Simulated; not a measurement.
**Run report: GdGa3Cu, single-point calculation (part 1 of 2)**

- system: GdGa3Cu (I4mm, 25 atoms in the cell)
- method: DFT PBE, scalar-relativistic, plane waves, PAW, spin-polarised

The structure derives from an entry of the Crystallography Open Database. It belongs to a series of runs on one base structure; here: all 5 sites taken by Gd. Figures and captions count atoms from 1; the log counts them from 0 in places.

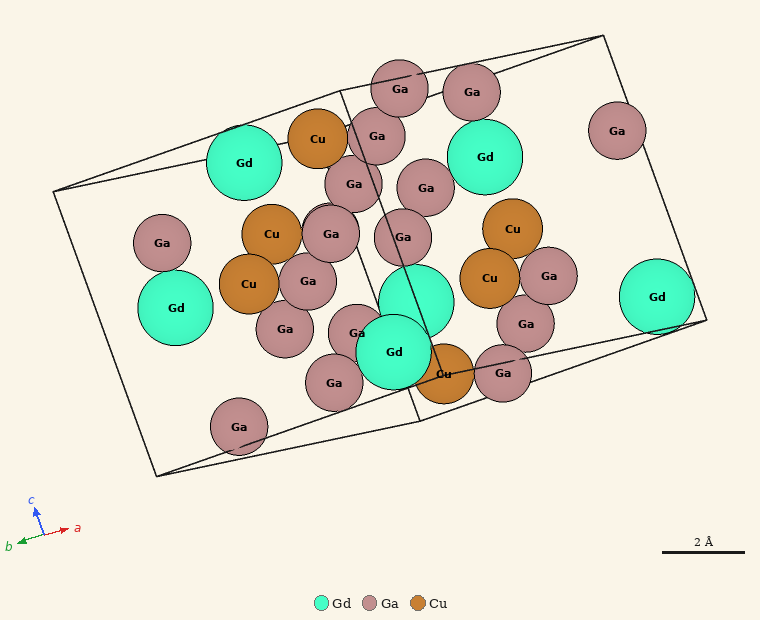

**Figure 1.** The structure as given in the input (spheres-only view of the cell of the calculation, seen at an oblique angle). An atom can appear more than once, as a periodic image.

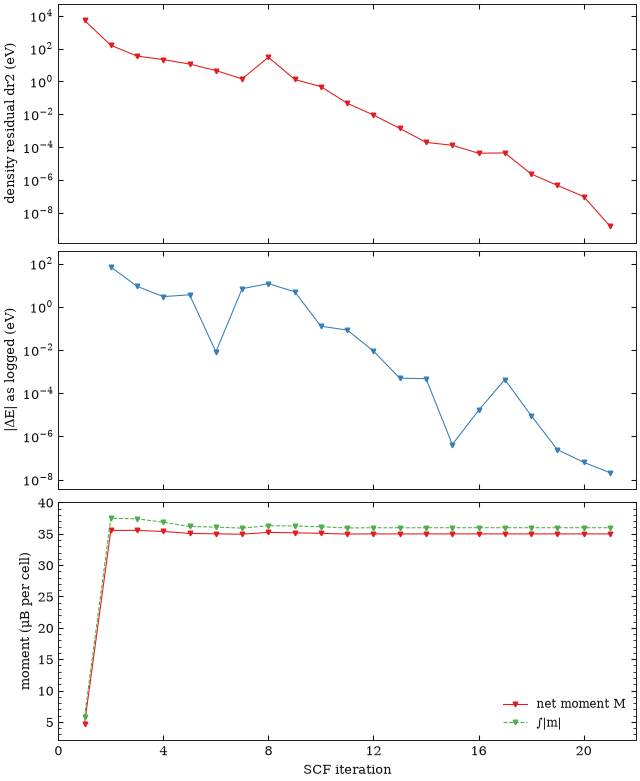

**Figure 2.** Convergence of the self-consistent field: density residual dr2, size of the energy change and magnetic moment against the SCF iteration. The residual comes down, with one marked jump up, by a factor of about 20, at step 8. The net moment goes from 4.7 to 35.0 μB per cell.

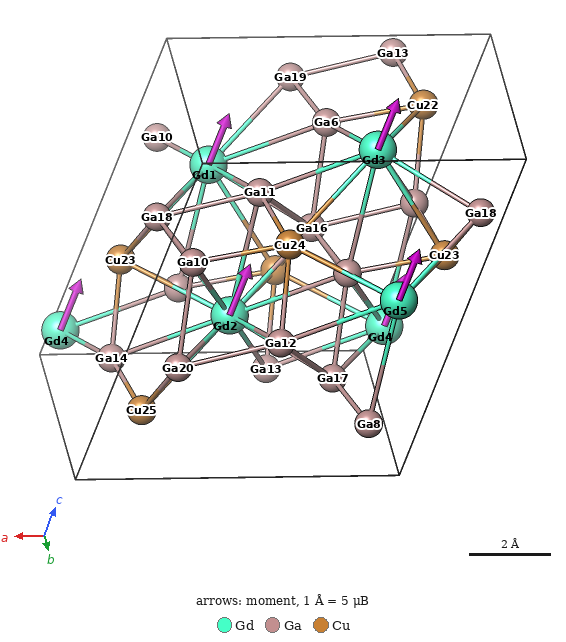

**Figure 3.** Magnetic moments of the sites as pink arrows (ball-and-stick view of the cell of the calculation, seen at an oblique angle; atoms are numbered from 1 in the order of the input); small moments hardly show. The run is collinear, so the axis drawn is arbitrary. Site moments: all 5 Gd atoms (6.96 μB). They are counted near the atoms and needn't add up to the moment of the cell.

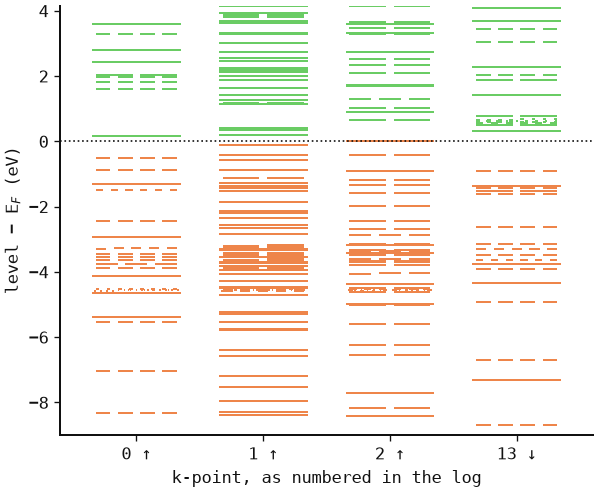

**Figure 4.** Kohn–Sham levels near the Fermi level (dotted) at the few k-points that the log prints; levels within 0.02 eV of each other stand side by side. The system is metallic on the full mesh.

The input and output of the run follow.

The input:
```yaml
crystal:
  lattice:
    - [-2.0835094216, -6.2505282647, -5.2942049377]
    - [6.2505282647, -2.0835094216, 5.2942049377]
    - [-6.2505282647, 2.0835094216, 5.2942049377]
  atoms:
    - { symbol: Gd, position: [0.8, 0.3274884265, 0.7274884265], spin: 7.65 }
    - { symbol: Gd, position: [0.6, 0.5274884265, 0.3274884265], spin: 7.65 }
    - { symbol: Gd, position: [0.4, 0.7274884265, 0.9274884265], spin: 7.65 }
    - { symbol: Gd, position: [0.0, 0.1274884265, 0.1274884265], spin: 7.65 }
    - { symbol: Gd, position: [0.2, 0.9274884265, 0.5274884265], spin: 7.65 }
    - { symbol: Ga, position: [0.5, 0.3764066375, 0.8764066375] }
    - { symbol: Ga, position: [0.3, 0.5764066375, 0.4764066375] }
    - { symbol: Ga, position: [0.1, 0.7764066375, 0.0764066375] }
    - { symbol: Ga, position: [0.7, 0.1764066375, 0.2764066375] }
    - { symbol: Ga, position: [0.9, 0.9764066375, 0.6764066375] }
    - { symbol: Ga, position: [0.7, 0.6764066375, 0.7764066375] }
    - { symbol: Ga, position: [0.5, 0.8764066375, 0.3764066375] }
    - { symbol: Ga, position: [0.3, 0.0764066375, 0.9764066375] }
    - { symbol: Ga, position: [0.9, 0.4764066375, 0.1764066375] }
    - { symbol: Ga, position: [0.1, 0.2764066375, 0.5764066375] }
    - { symbol: Ga, position: [0.4, 0.3205668171, 0.5205668171] }
    - { symbol: Ga, position: [0.2, 0.5205668171, 0.1205668171] }
    - { symbol: Ga, position: [0.0, 0.7205668171, 0.7205668171] }
    - { symbol: Ga, position: [0.6, 0.1205668171, 0.9205668171] }
    - { symbol: Ga, position: [0.8, 0.9205668171, 0.3205668171] }
    - { symbol: Cu, position: [0.4, 0.0977614813, 0.2977614813] }
    - { symbol: Cu, position: [0.2, 0.2977614813, 0.8977614813] }
    - { symbol: Cu, position: [0.0, 0.4977614813, 0.4977614813] }
    - { symbol: Cu, position: [0.6, 0.8977614813, 0.6977614813] }
    - { symbol: Cu, position: [0.8, 0.6977614813, 0.0977614813] }
basis:
  ecutwfc: 420
kpoints:
  mp_grid: { grid: [4, 4, 4] }
hamiltonian:
  xc: pbe
scf:
  occupations: { method: gaussian, width: 0.05 }
  lower_state_search: "off"
output:
  forces: true
  stress: true
  eigenvalues: true
  populations: true
magnetization:
  spin_polarized: true
```

Command:
```bash
dft run input.yaml --threads 8 --pin off --max-ram 14336MiB --backend cpu --events-out ev --progress --plain --runs-dir out
```

The program's output:
```
Gd: projections on atomic orbitals take those of the free atom [Kr 4d10] 4f7 5s2 5p6 5d1 6s2, of charge +0.00 (hamiltonian.pseudopotentials.projection_atoms); the dataset's partial waves leave at most 2.5e-4 of an orbital's norm unspanned inside its sphere
Engine: dft, aarch64-unknown-linux-gnu
Pseudopotentials: kind: paw
Pseudopotential: Gd, paw, valence charge 18, recommended cutoff 420 eV (normal), Gd.paw
Pseudopotential: Ga, paw, valence charge 13, recommended cutoff 420 eV (normal), Ga.paw
Pseudopotential: Cu, paw, valence charge 19, recommended cutoff 420 eV (normal), Cu.paw
Functional definition: PBE
  parameter kappa = 0.804
  parameter beta = 0.06672455060314922
  exchange = pbe_x(kappa = kappa, mu = beta*pi^2/3)
  correlation = pbe_c(beta = beta)
Crystal: 25 atoms, lattice volume = 459.644 Å³
Basis set: ecut = 420 eV, 8977 PW (Γ), exchange–correlation on 120×120×120 points (8 copies of the dense FFT grid, shifted against one another)
Bands: 251, of which v1, the nominal top of the filled ones, is band 190 counted from 1 (189 counted from 0)
Symmetry: 20 space group operations
Space group: I4mm (ITA 107), of the structure as read, at distance tolerance 7.7e-5 Å
Magnetic group: BNS 107.227 (UNI 887), of the structure as read, at distance tolerance 7.7e-5 Å
k-points: 14 of 64 (time reversal used)
Non-local potential: Gd, projectors of the file, l = 0: 3, l = 1: 2, l = 2: 2, l = 3: 3
Non-local potential: Ga, projectors of the file, l = 0: 2, l = 1: 2, l = 2: 3, l = 3: 1
Non-local potential: Cu, projectors of the file, l = 0: 3, l = 1: 2, l = 2: 3, l = 3: 1
PAW form: soft (Blöchl's): semilocal exchange-correlation on the pseudo side does not see the compensation charge
PAW one-centre angular grid: Gd, 590 points (default); XC on 64 Gauss nodes
PAW one-centre angular grid: Ga, 590 points (default); XC on 64 Gauss nodes
PAW one-centre angular grid: Cu, 590 points (default); XC on 64 Gauss nodes
Initial density: superposition of atomic densities (chi_scale 0.1, normalization cell, long waves kept (reshape's long-wave potential 0.00 eV rms))
Starting moments: Σ|m| = 38.25 μB on 5 of 25 sites
Initial wavefunctions: pseudopotential atomic-orbital guess
Functional: x = pbe(κ = 0.804, μ = 0.2195149727645171), c = pbe(β = 0.06672455060314922)
SCF iter   1: F=—  HF=-136616.286207 eV  |F-HF|=—  |Δ(HF+E_count)|=         —  Δρ=6.39e-1 (↑4.33e-1 ↓6.39e-1)  dr2=5.26e3  dr2_m=1.48e2  M=4.667 μB ∫|m|=5.775 μB  β_m=0.02  ethr=3.10e-3  ⟨swp⟩=5.7  Hψ=23014  notcnv=0  defer=8
Mixer restart at iter 1: flushing history
preconditioner: auto → Kerker (q_TF=auto, 2.643 Å⁻¹)  [metal: Δε(μ)=0.007 eV  Ē_g=12.206 eV  σ=0.050 eV  W_gap=0.08  n_scr=144 (ndim 8)  ℏωp=31.5 eV  f_vac=0.000  D(μ)=26.65/eV (n_scr^D=256)]
spin=Collinear: Kerker preconditioning applied to the charge; magnetization (m = ρ↑ − ρ↓) channel mixes plain (no charge-response kernel on spin).
SCF iter   2: F=—  HF=-136546.674729 eV  |F-HF|=—  |Δ(HF+E_count)|=    6.96e1  Δρ=1.76e-1 (↑1.61e-1 ↓1.76e-1)  dr2=1.61e2  dr2_m=7.67e1  M=35.523 μB ∫|m|=37.460 μB  β_m=0.31  ethr=3.10e-3  ⟨swp⟩=3.6  Hψ=14017  notcnv=0  defer=1105
Mixer restart at iter 2: flushing history
SCF iter   3: F=—  HF=-136537.797029 eV  |F-HF|=—  |Δ(HF+E_count)|=    8.88e0  Δρ=1.24e-1 (↑9.68e-2 ↓1.24e-1)  dr2=3.52e1  dr2_m=4.41e1  M=35.533 μB ∫|m|=37.375 μB  β_m=0.27  ethr=3.10e-3  ⟨swp⟩=2.4  Hψ=13526  notcnv=0  defer=1073
Mixer restart at iter 3: flushing history
SCF iter   4: F=—  HF=-136534.832434 eV  |F-HF|=—  |Δ(HF+E_count)|=    2.96e0  Δρ=9.29e-2 (↑7.12e-2 ↓9.29e-2)  dr2=2.17e1  dr2_m=2.44e1  M=35.355 μB ∫|m|=36.833 μB  β_m=0.51  ethr=3.10e-3  ⟨swp⟩=2.0  Hψ=10459  notcnv=0  defer=1070
Mixer restart at iter 4: flushing history
SCF iter   5: F=—  HF=-136531.244603 eV  |F-HF|=—  |Δ(HF+E_count)|=    3.59e0  Δρ=5.02e-2 (↑3.67e-2 ↓5.02e-2)  dr2=1.15e1  dr2_m=6.27e0  M=35.047 μB ∫|m|=36.161 μB  β_m=1.00  ethr=3.10e-3  ⟨swp⟩=2.1  Hψ=10129  notcnv=0  defer=1070
SCF iter   6: F=—  HF=-136531.252851 eV  |F-HF|=—  |Δ(HF+E_count)|=   8.25e-3  Δρ=2.01e-2 (↑1.33e-2 ↓2.01e-2)  dr2=4.65e0  dr2_m=2.28e-1  M=34.982 μB ∫|m|=36.051 μB  β_m=0.30  ethr=3.03e-3  ⟨swp⟩=2.1  Hψ=11478  notcnv=0  defer=1070
Mixer restart at iter 6: flushing history
spin-set hold released at iteration 6 (site moments contracting): the magnetisation degrees of freedom join the quasi-Newton model from the next iteration; the mixer history was flushed
SCF iter   7: F=—  HF=-136538.142861 eV  |F-HF|=—  |Δ(HF+E_count)|=    6.89e0  Δρ=1.10e-2 (↑7.69e-3 ↓1.10e-2)  dr2=1.44e0  dr2_m=8.96e-2  M=34.922 μB ∫|m|=35.892 μB  β_m=0.64  ethr=1.22e-3  ⟨swp⟩=2.0  Hψ=10135  notcnv=0  defer=1070
SCF iter   8: F=—  HF=-136549.908744 eV  |F-HF|=—  |Δ(HF+E_count)|=    1.18e1  Δρ=5.02e-2 (↑4.97e-2 ↓5.02e-2)  dr2=3.02e1  dr2_m=6.26e-2  M=35.215 μB ∫|m|=36.282 μB  β_m=0.46  ethr=3.80e-4  ⟨swp⟩=4.3  Hψ=17894  notcnv=0  defer=1049
SCF iter   9: F=—  HF=-136544.936396 eV  |F-HF|=—  |Δ(HF+E_count)|=    4.97e0  Δρ=1.14e-2 (↑7.56e-3 ↓1.14e-2)  dr2=1.33e0  dr2_m=4.32e-2  M=35.139 μB ∫|m|=36.226 μB  β_m=0.44  ethr=3.80e-4  ⟨swp⟩=3.9  Hψ=16565  notcnv=0  defer=1063
SCF iter  10: F=—  HF=-136544.810653 eV  |F-HF|=—  |Δ(HF+E_count)|=   1.26e-1  Δρ=6.51e-3 (↑4.73e-3 ↓6.51e-3)  dr2=4.88e-1  dr2_m=1.38e-2  M=35.061 μB ∫|m|=36.110 μB  β_m=0.72  ethr=3.50e-4  ⟨swp⟩=2.6  Hψ=10216  notcnv=0  defer=1057
SCF iter  11: F=—  HF=-136544.727153 eV  |F-HF|=—  |Δ(HF+E_count)|=   8.35e-2  Δρ=3.61e-3 (↑5.54e-4 ↓3.61e-3)  dr2=4.72e-2  dr2_m=1.58e-2  M=34.948 μB ∫|m|=35.915 μB  β_m=0.67  ethr=1.28e-4  ⟨swp⟩=2.6  Hψ=12072  notcnv=0  defer=1057
SCF iter  12: F=—  HF=-136544.736076 eV  |F-HF|=—  |Δ(HF+E_count)|=   8.92e-3  Δρ=1.05e-3 (↑3.65e-4 ↓1.05e-3)  dr2=9.06e-3  dr2_m=1.12e-3  M=34.971 μB ∫|m|=35.955 μB  β_m=0.83  ethr=1.24e-5  ⟨swp⟩=2.1  Hψ=11772  notcnv=0  defer=1057
SCF iter  13: F=—  HF=-136544.736571 eV  |F-HF|=—  |Δ(HF+E_count)|=   4.94e-4  Δρ=3.25e-4 (↑1.99e-4 ↓3.25e-4)  dr2=1.38e-3  dr2_m=3.51e-5  M=34.965 μB ∫|m|=35.944 μB  β_m=0.73  ethr=2.38e-6  ⟨swp⟩=2.0  Hψ=11267  notcnv=0  defer=1057
SCF iter  14: F=—  HF=-136544.736101 eV  |F-HF|=—  |Δ(HF+E_count)|=   4.70e-4  Δρ=9.89e-5 (↑9.57e-5 ↓9.89e-5)  dr2=1.96e-4  dr2_m=1.51e-5  M=34.970 μB ∫|m|=35.953 μB  β_m=0.71  ethr=3.64e-7  ⟨swp⟩=2.0  Hψ=10236  notcnv=0  defer=1057
SCF iter  15: F=—  HF=-136544.736101 eV  |F-HF|=—  |Δ(HF+E_count)|=   4.19e-7  Δρ=1.54e-4 (↑2.97e-5 ↓1.54e-4)  dr2=1.30e-4  dr2_m=2.00e-5  M=34.973 μB ∫|m|=35.960 μB  β_m=0.85  ethr=5.16e-8  ⟨swp⟩=2.0  Hψ=10922  notcnv=0  defer=1057
SCF iter  16: F=—  HF=-136544.736085 eV  |F-HF|=—  |Δ(HF+E_count)|=   1.60e-5  Δρ=7.04e-5 (↑4.83e-5 ↓7.04e-5)  dr2=4.26e-5  dr2_m=3.15e-6  M=34.971 μB ∫|m|=35.956 μB  β_m=0.93  ethr=3.42e-8  ⟨swp⟩=2.0  Hψ=10731  notcnv=0  defer=1057
SCF iter  17: F=—  HF=-136544.736514 eV  |F-HF|=—  |Δ(HF+E_count)|=   4.29e-4  Δρ=6.65e-5 (↑5.79e-5 ↓6.65e-5)  dr2=4.45e-5  dr2_m=8.49e-7  M=34.970 μB ∫|m|=35.956 μB  β_m=0.93  ethr=1.12e-8  ⟨swp⟩=2.0  Hψ=11803  notcnv=0  defer=1057
SCF iter  18: F=—  HF=-136544.736505 eV  |F-HF|=—  |Δ(HF+E_count)|=   9.25e-6  Δρ=1.56e-5 (↑1.35e-5 ↓1.56e-5)  dr2=2.33e-6  dr2_m=6.96e-8  M=34.971 μB ∫|m|=35.957 μB  β_m=0.96  ethr=1.12e-8  ⟨swp⟩=2.0  Hψ=7629  notcnv=0  defer=1057
SCF iter  19: F=—  HF=-136544.736505 eV  |F-HF|=—  |Δ(HF+E_count)|=   2.44e-7  Δρ=6.91e-6 (↑4.42e-6 ↓6.91e-6)  dr2=4.69e-7  dr2_m=1.68e-8  M=34.971 μB ∫|m|=35.957 μB  β_m=0.98  ethr=6.12e-10  ⟨swp⟩=2.0  Hψ=7331  notcnv=0  defer=1057
iter 20 met the thresholds in force, and the SCF goes on: an eigenvalue changes by 1.16 meV, over its tolerance of 0.50 meV (output.eigenvalues, Limitations)
SCF iter  20: F=-136544.736505 eV  HF=-136544.736505 eV  |F-HF|=1.44e-7  |Δ(HF+E_count)|=   6.33e-8  Δρ=2.79e-6 (↑2.79e-6 ↓2.77e-6)  dr2=9.79e-8  dr2_m=2.43e-10  M=34.971 μB ∫|m|=35.957 μB  β_m=0.83  ethr=2.63e-11  ⟨swp⟩=9.9  Hψ=35826  notcnv=0
SCF iter  21: F=-136544.736505 eV  HF=-136544.736505 eV  |F-HF|=2.62e-10  |Δ(HF+E_count)|=   2.09e-8  Δρ=4.08e-7 (↑3.70e-7 ↓4.08e-7)  dr2=1.55e-9  dr2_m=8.06e-11  M=34.971 μB ∫|m|=35.957 μB  ethr=2.58e-11  ⟨swp⟩=2.0  Hψ=20618  notcnv=0
SCF 1 converged in 21 iterations: F = -136544.736505 eV  dr2 = 1.55e-9
  greatest PAW one-centre occupation: 1.000 electrons in one spin orbital (limit 2), on the Cu atom at site 24 (counted from 0), in its partial waves of l = 0
SCF converged after 21 iterations
an eigenvalue changed by more than its tolerance at an iteration that met the thresholds in force, so the SCF went on 1 time: the last check found none over its tolerance
Magnetization: 34.9710 μB (207.4855 up, 172.5145 down)
Absolute magnetization: 35.9352 μB (∫|ρ↑−ρ↓|, with the PAW one-centre terms)
Spin contamination: 0.2421 ħ² per cell (⟨S²⟩ above its minimum at these occupations)
Per-site moments (μB) at R_I (Å): [(6.959252960339031, 1.2816300027763703), (6.959252960339031, 1.2816300027763703), (6.959252960339032, 1.2816300027763703), (6.959252960339031, 1.2816300027763703), (6.95925296033903, 1.28163000277637), (-0.014299109466880646, 1.0097508304177596), (-0.014299109466881229, 1.0097508304177596), (-0.014299109466882216, 1.0097508304177598), (-0.014299109466881269, 1.0097508304177596), (-0.014299109466881605, 1.0097508304177596), (-0.01429910946688091, 1.0097508304177598), (-0.014299109466881321, 1.0097508304177596), (-0.014299109466880667, 1.0097508304177596), (-0.014299109466882011, 1.0097508304177598), (-0.01429910946688144, 1.0097508304177598), (-0.012826058088284072, 0.97315111487407), (-0.012826058088283212, 0.9731511148740701), (-0.012826058088283406, 0.9731511148740701), (-0.01282605808828323, 0.9731511148740701), (-0.012826058088284093, 0.97315111487407), (-0.0021369421508065593, 0.97315111487407), (-0.0021369421508065536, 0.9731511148740701), (-0.0021369421508065875, 0.9731511148740701), (-0.0021369421508062275, 0.9731511148740701), (-0.002136942150806751, 0.97315111487407)]
Free energy (F): -136544.736505 eV
Harris-Foulkes:  -136544.736505 eV  (|F-HF|=2.62e-10)
Internal energy: -136544.728833 eV  (E = F + TS)
E sigma→0 (E₀):  -136544.732669 eV
Entropy (-TS):   -0.007672 eV (-0.307 meV/atom)
Fermi energy:    12.696130 eV
--- Per-component energies (eV) ---
  E_band       = -2298.604006
  E_kinetic    = 5245.862842
  E_local      = -60968.328464  (includes V_loc(G=0)·N_el)
  E_nonlocal   = 9733.618223
  E_hartree    = 27648.968831
  E_xc         = -2661.115623
  E_vxc        = -2726.418812  (∫ρ·V_xc dr)
  E_paw        = -70358.099202  (= ΣΔE_a)
  E_vpaw       = -8881.281694  (= ΣTr[D̂ρ^β])
  E_aug_tail   = -0.000158  (compensation charges beyond the density's cutoff)
  E_ewald      = -45185.635282
  E_smearing   = -0.007672  (= −TS)
  E_closure    = -0.000000  (closes the sum)
  Σ components = -136544.736505   (vs F -136544.736505, Δ=0.00e0)
--- Forces (eV/Å), atoms counted from 1 ---
  atom   1  Gd     0.00000000     0.00000000     0.00521807
  atom   2  Gd     0.00000000     0.00000000     0.00521807
  atom   3  Gd     0.00000000     0.00000000     0.00521807
  atom   4  Gd     0.00000000     0.00000000     0.00521807
  atom   5  Gd     0.00000000     0.00000000     0.00521807
  atom   6  Ga     0.00000000    -0.00000000    -0.00780630
  atom   7  Ga     0.00000000    -0.00000000    -0.00780630
  atom   8  Ga     0.00000000    -0.00000000    -0.00780630
  atom   9  Ga     0.00000000    -0.00000000    -0.00780630
  atom  10  Ga     0.00000000    -0.00000000    -0.00780630
  atom  11  Ga    -0.00000000     0.00000000    -0.00780630
  atom  12  Ga    -0.00000000     0.00000000    -0.00780630
  atom  13  Ga    -0.00000000     0.00000000    -0.00780630
  atom  14  Ga    -0.00000000     0.00000000    -0.00780630
  atom  15  Ga    -0.00000000     0.00000000    -0.00780630
  atom  16  Ga    -0.00000000     0.00000000    -0.00424541
  atom  17  Ga    -0.00000000     0.00000000    -0.00424541
  atom  18  Ga    -0.00000000     0.00000000    -0.00424541
  atom  19  Ga    -0.00000000     0.00000000    -0.00424541
  atom  20  Ga    -0.00000000     0.00000000    -0.00424541
  atom  21  Cu     0.00000000     0.00000000     0.01464014
  atom  22  Cu     0.00000000     0.00000000     0.01464014
  atom  23  Cu     0.00000000    -0.00000000     0.01464014
  atom  24  Cu     0.00000000    -0.00000000     0.01464014
  atom  25  Cu     0.00000000    -0.00000000     0.01464014
  max |Σ_I F_I| component: 9.87e-7 eV/Å
```

Cost: the PBE single point behind this (25 atoms in its input) needed 2.5 min of wall time on 8 threads of Arm Neoverse V2, with a peak memory of 5.6 GiB. The host was shared with other jobs. The program was a development build.
